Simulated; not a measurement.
# How the atoms sit in Zn₃P₂O₈

Zn₃P₂O₈, monoclinic, space group C2/c (No. 15); a = 8.223 Å, b = 5.617 Å, c = 15.195 Å and β = 104.8°. This is the relaxed structure, by PBEsol.

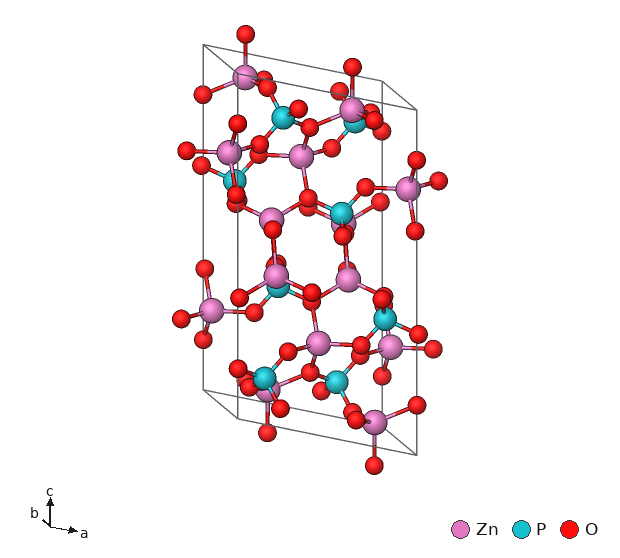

Thin lines mark the conventional cell. Atoms beyond the cell are drawn where they complete the neighbours of those inside.

Of the 12 Zn atoms in the cell, 8 have four O neighbours, 1.89–2.00 Å away. The other 4 have four O neighbours, 1.90–1.99 Å away, at the corners of a tetrahedron. Each P has four O neighbours, 1.52–1.57 Å away, at the corners of a tetrahedron. No two PO₄ tetrahedra have an atom in common. The bonds link all atoms into one three-dimensional net.

With 4 formula units in a cell of 678.6 Å³ the density is 3.78 g/cm³. The structure is taken as given: this run doesn't tell whether it is the form that the compound takes at room conditions.

Measured cost: 3.5 min on 4 threads of Arm Neoverse V1, shared host (cell relaxation, PBEsol, Zn3P2O8, 26 atoms, k-mesh 6×6×2, cutoff 420 eV).
